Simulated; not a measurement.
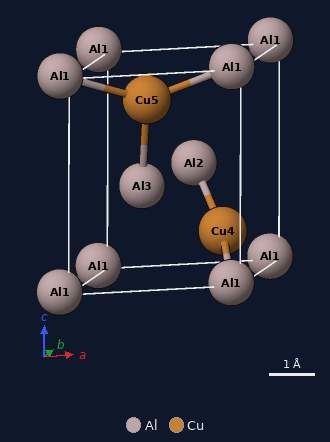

The input geometry (ball-and-stick view of the cell of the calculation, set on other vectors, seen slightly off an axis; atoms are numbered from 1 in the order of the input). An atom can appear more than once, as a periodic image.

# Al₃Cu₂: single-point calculation

Al₃Cu₂ (P1, 5 atoms in the cell), computed with DFT r2SCAN, scalar-relativistic, plane waves, PAW, no spin polarisation.

The structure derives from a Materials Project entry. It belongs to a series of runs on one base structure; here: all atoms moved at random, sigma 0.4 A a component, cell strained at random, sigma 0.01. Figures and captions count atoms from 1; the log counts them from 0 in places.

The input
```yaml
crystal:
  lattice:
    - [4.0806807869, -0.0002601894, -0.0030857103]
    - [-2.0405657241, 3.5228769474, 0.0258807112]
    - [-0.0037537721, 0.0341872716, 4.9397316912]
  atoms:
    - { symbol: Al, position: [-0.0628224825, 0.0041312009, -0.0085502867] }
    - { symbol: Al, position: [0.1227919546, 0.5921383814, 0.5189712839] }
    - { symbol: Al, position: [0.6623528548, 0.3124769267, 0.5507743397] }
    - { symbol: Cu, position: [0.4040447704, 0.6414959818, 0.8091396654] }
    - { symbol: Cu, position: [0.8736329027, 0.4497575092, 0.1296649978] }
basis:
  ecutwfc: 500
kpoints:
  mp_grid: { grid: [12, 12, 8] }
hamiltonian:
  xc: r2scan
scf:
  occupations: { method: gaussian, width: 0.15 }
output:
  forces: true
  stress: true
  eigenvalues: true
```

Run on 2 threads of Oxide Virtual Turin-like (Zen 5), 32 GiB of memory available, shared host.

Launch command:
```bash
dft run input.yaml --threads 2 --pin off --max-ram 5120MiB --backend cpu --events-out ev --progress --plain --runs-dir out
```

What the program printed
```
Engine: dft, x86_64-unknown-linux-gnu
Pseudopotentials: kind: paw
Pseudopotential: Al, paw, valence charge 3, recommended cutoff 500 eV (meta_gga), Al.paw
Pseudopotential: Cu, paw, valence charge 19, recommended cutoff 500 eV (meta_gga), Cu.paw
Functional definition: r2SCAN
  parameter k0 = 0.174
  parameter k1 = 0.065
  parameter a1 = 4.9479
  exchange = r2scan_x(k0 = k0, k1 = k1, a1 = a1)
  correlation = r2scan_c
Crystal: 5 atoms, lattice volume = 71.006 Å³
Basis set: ecut = 500 eV, 1833 PW (Γ), exchange–correlation on 120×120×160 points (64 copies of the dense FFT grid, shifted against one another)
Bands: 29, of which v1, the nominal top of the filled ones, is band 24 counted from 1 (23 counted from 0)
Symmetry: 1 space group operations
Space group: P1 (ITA 1), of the structure as read, at distance tolerance 4.1e-5 Å
k-points: 580 of 1152 (time reversal used)
Non-local potential: Al, projectors of the file, l = 0: 2, l = 1: 2, l = 2: 1
Non-local potential: Cu, projectors of the file, l = 0: 3, l = 1: 2, l = 2: 3, l = 3: 1
PAW form: soft (Blöchl's): semilocal exchange-correlation on the pseudo side does not see the compensation charge
PAW frozen core: Al, regenerated for the run's functional (the file was generated under x = pbe(κ = 0.804, μ = 0.2195149727645171), c = pbe(β = 0.06672455060314922))
PAW frozen core: Cu, regenerated for the run's functional (the file was generated under x = pbe(κ = 0.804, μ = 0.2195149727645171), c = pbe(β = 0.06672455060314922))
PAW one-centre angular grid: Al, 302 points (default); XC on 160 Gauss nodes
PAW one-centre angular grid: Cu, 590 points (default); XC on 160 Gauss nodes
Initial density: superposition of atomic densities (neutral atoms: chi_scale 0, normalization atom), corrected by the library's trained network
Initial wavefunctions: pseudopotential atomic-orbital guess
Functional: x = r2scan, c = r2scan; τ floored in thin density (d = 2e-4 eV/Å³)
SCF iter   1: F=—  HF=-14871.657184 eV  |F-HF|=—  |Δ(HF+E_count)|=         —  Δρ=2.71e-2  dr2=3.95e-1  dr2_τ=5.99e-2  ethr=1.77e-3  ⟨swp⟩=6.8  Hψ=80423  notcnv=0
preconditioner: auto → Kerker (q_TF=auto, 2.547 Å⁻¹)  [metal: Δε(μ)=0.005 eV  Ē_g=8.504 eV  σ=0.150 eV  W_gap=0.02  n_scr=22 (ndim 8)  ℏωp=24.5 eV  f_vac=0.000  D(μ)=1.35/eV (n_scr^D=8)]
SCF iter   2: F=—  HF=-14871.699483 eV  |F-HF|=—  |Δ(HF+E_count)|=   4.23e-2  Δρ=1.49e-2  dr2=7.84e-2  dr2_τ=1.99e-3  ethr=8.41e-4  ⟨swp⟩=2.0  Hψ=32045  notcnv=0  defer=512
SCF iter   3: F=—  HF=-14871.665894 eV  |F-HF|=—  |Δ(HF+E_count)|=   3.36e-2  Δρ=7.33e-3  dr2=4.28e-2  dr2_τ=1.48e-4  ethr=1.67e-4  ⟨swp⟩=2.0  Hψ=30882  notcnv=0  defer=512
SCF iter   4: F=—  HF=-14871.658604 eV  |F-HF|=—  |Δ(HF+E_count)|=   7.29e-3  Δρ=1.65e-3  dr2=2.78e-3  dr2_τ=3.27e-5  ethr=9.11e-5  ⟨swp⟩=1.1  Hψ=21667  notcnv=0  defer=505
SCF iter   5: F=—  HF=-14871.658809 eV  |F-HF|=—  |Δ(HF+E_count)|=   2.05e-4  Δρ=1.01e-3  dr2=6.76e-4  dr2_τ=6.54e-6  ethr=5.92e-6  ⟨swp⟩=2.0  Hψ=24711  notcnv=0  defer=505
SCF iter   6: F=—  HF=-14871.658901 eV  |F-HF|=—  |Δ(HF+E_count)|=   9.22e-5  Δρ=1.26e-3  dr2=7.27e-4  dr2_τ=4.56e-6  ethr=1.44e-6  ⟨swp⟩=2.8  Hψ=30179  notcnv=0  defer=505
SCF iter   7: F=—  HF=-14871.658747 eV  |F-HF|=—  |Δ(HF+E_count)|=   1.54e-4  Δρ=2.11e-4  dr2=3.14e-5  dr2_τ=2.32e-7  ethr=1.44e-6  ⟨swp⟩=2.0  Hψ=23328  notcnv=0  defer=505
SCF iter   8: F=—  HF=-14871.658775 eV  |F-HF|=—  |Δ(HF+E_count)|=   2.76e-5  Δρ=6.68e-5  dr2=3.94e-6  dr2_τ=2.11e-8  ethr=6.69e-8  ⟨swp⟩=2.0  Hψ=29985  notcnv=0  defer=505
SCF iter   9: F=—  HF=-14871.658776 eV  |F-HF|=—  |Δ(HF+E_count)|=   8.94e-7  Δρ=2.31e-5  dr2=5.02e-7  dr2_τ=4.92e-9  ethr=8.38e-9  ⟨swp⟩=2.0  Hψ=25340  notcnv=0  defer=505
SCF iter  10: F=-14871.658776 eV  HF=-14871.658776 eV  |F-HF|=3.76e-9  |Δ(HF+E_count)|=   2.07e-7  Δρ=7.42e-6  dr2=5.04e-8  dr2_τ=4.14e-10  ethr=2.13e-10  ⟨swp⟩=9.3  Hψ=80496  notcnv=0
SCF 1 converged in 10 iterations: F = -14871.658776 eV  dr2 = 5.04e-8
  greatest PAW one-centre occupation: 1.000 electrons in one spin orbital (limit 2), on the Cu atom at site 4 (counted from 0), in its partial waves of l = 0
```

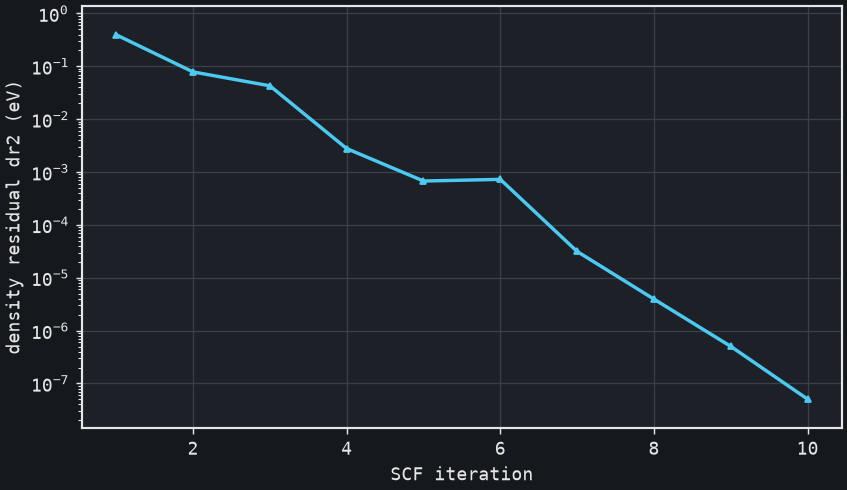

Convergence of the self-consistent field: density residual dr2 against the SCF iteration. The residual falls almost steadily, with no more than small rises.

```
SCF converged after 10 iterations
Free energy (F): -14871.658776 eV
Harris-Foulkes:  -14871.658776 eV  (|F-HF|=3.76e-9)
Internal energy: -14871.643093 eV  (E = F + TS)
E sigma→0 (E₀):  -14871.650934 eV
Entropy (-TS):   -0.015683 eV (-3.137 meV/atom)
Fermi energy:    11.126844 eV
--- Per-component energies (eV) ---
  E_band       = -997.818893
  E_kinetic    = 686.864686
  E_local      = -11741.015625  (includes V_loc(G=0)·N_el)
  E_nonlocal   = 824.688398
  E_hartree    = 5274.237792
  E_xc         = -284.938787
  E_vxc        = -354.158001  (∫ρ·V_xc dr)
  E_paw        = -4774.124465  (= ΣΔE_a)
  E_vpaw       = -986.228716  (= ΣTr[D̂ρ^β])
  E_aug_tail   = 0.000292  (compensation charges beyond the density's cutoff)
  E_vtau       = 23.547431  (kinetic-family band-sum trace: ∫τ·v_τ [+ j·A + Jᵃ·Aᵃ] dr)
  E_ewald      = -4856.572844
  E_core_change = -0.782540  (= ΣΔE_core)
  E_smearing   = -0.015683  (= −TS)
  E_closure    = 0.000000  (closes the sum)
  Σ components = -14871.658776   (vs F -14871.658776, Δ=0.00e0)
--- Forces (eV/Å), atoms counted from 1 ---
  atom   1  Al     3.62840669     0.44502553    -0.21808947
  atom   2  Al    13.66863022    13.57874490    -9.03502702
  atom   3  Al   -18.93291018   -14.64525193     4.04929046
  atom   4  Cu     3.82604552    -0.16601069     7.17243268
  atom   5  Cu    -2.19017123     0.78748721    -1.96856135
  max |Σ_I F_I| component: 4.53e-5 eV/Å
--- Stress (GPa, compression-positive) ---
       82.543602      44.320150      13.433601
       44.320146      54.691905       4.437618
       13.433601       4.437618      39.968509
  P = ⅓ Tr σ = 59.0680 GPa (590.680 kbar)
--- Band table (eV; the first three rows and the last of 580) ---
  k-point 0: bands = ["-107.4206", "-107.0955", "-63.6291", "-63.0946", "-63.0481", "-63.0271", "-62.9801", "-62.7058", "-0.6484", "4.4165", "4.7968", "5.1052", "5.3801", "5.8103", "5.8524", "6.0832", "6.2688", "6.5209", "6.6174", "7.0835", "7.5534", "10.4481", "11.2700", "11.8934", "12.3640", "14.2803", "14.8814", "15.7893", "16.6568"]
  k-point 1: bands = ["-107.4206", "-107.0955", "-63.6291", "-63.0946", "-63.0481", "-63.0271", "-62.9801", "-62.7058", "-0.5558", "3.9042", "4.9369", "5.1130", "5.3458", "5.7769", "5.8507", "6.0087", "6.2803", "6.5201", "6.6146", "6.8552", "8.4287", "10.5301", "11.2839", "11.9581", "12.4076", "14.3226", "14.7694", "15.4621", "16.4255"]
  k-point 2: bands = ["-107.4206", "-107.0955", "-63.6291", "-63.0945", "-63.0482", "-63.0271", "-62.9801", "-62.7058", "-0.2871", "2.9989", "5.0393", "5.1325", "5.2959", "5.7412", "5.8205", "5.9449", "6.3122", "6.5123", "6.6128", "6.7724", "9.8421", "10.7421", "11.3714", "12.1371", "12.5296", "14.0354", "14.6158", "15.2934", "16.0507"]
  k-point 579: bands = ["-107.4206", "-107.0955", "-63.6291", "-63.0944", "-63.0489", "-63.0273", "-62.9797", "-62.7059", "2.2908", "3.3688", "4.2639", "5.1289", "5.2113", "5.5013", "5.7305", "5.9494", "6.0497", "6.2739", "6.4613", "6.8749", "7.0257", "7.2692", "9.3161", "11.5009", "11.7730", "13.0805", "15.3289", "17.1167", "17.7151"]
```

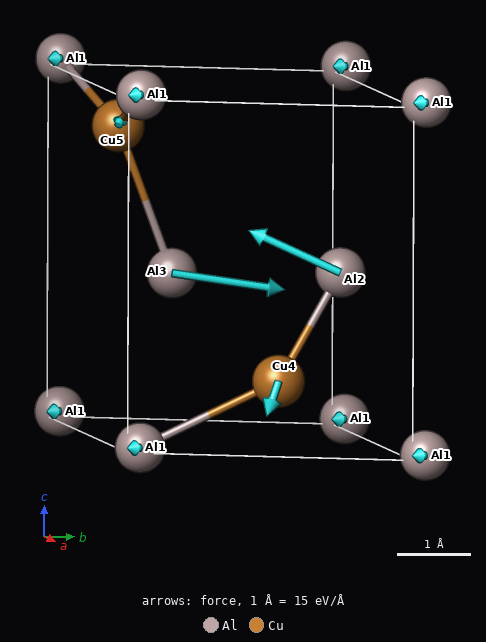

Forces on the atoms as teal arrows (ball-and-stick view of the cell of the calculation, set on other vectors, seen slightly off an axis; atoms are numbered from 1 in the order of the input). The largest act on Al3 (24.28 eV/Å); Al2 (21.28 eV/Å); Cu4 (8.13 eV/Å). The geometry is not a stationary point of this energy.

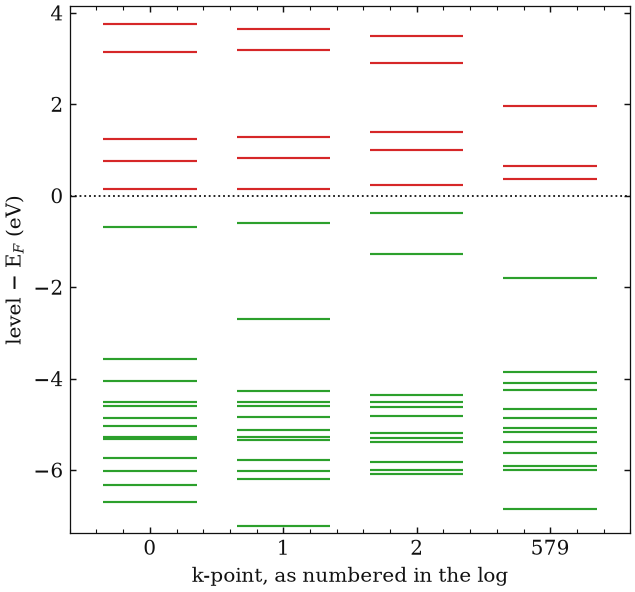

Kohn–Sham levels near the Fermi level (dotted) at the few k-points that the log prints; levels within 0.02 eV of each other stand side by side. The system is metallic on the full mesh.

Results in brief

```csv
quantity,value
outcome,converged
space group (tolerance 0.01 Å),P1 (1)
electrons treated,47
free energy,−14871.6588 eV
Fermi energy,11.127 eV
gap on the k-point mesh,none (metallic)
pressure,59.07 GPa
largest force (length of the vector),24.276 eV/Å
wall time,1.8 min (CPU time 3.6 min)
peak memory,1.4 GiB
```
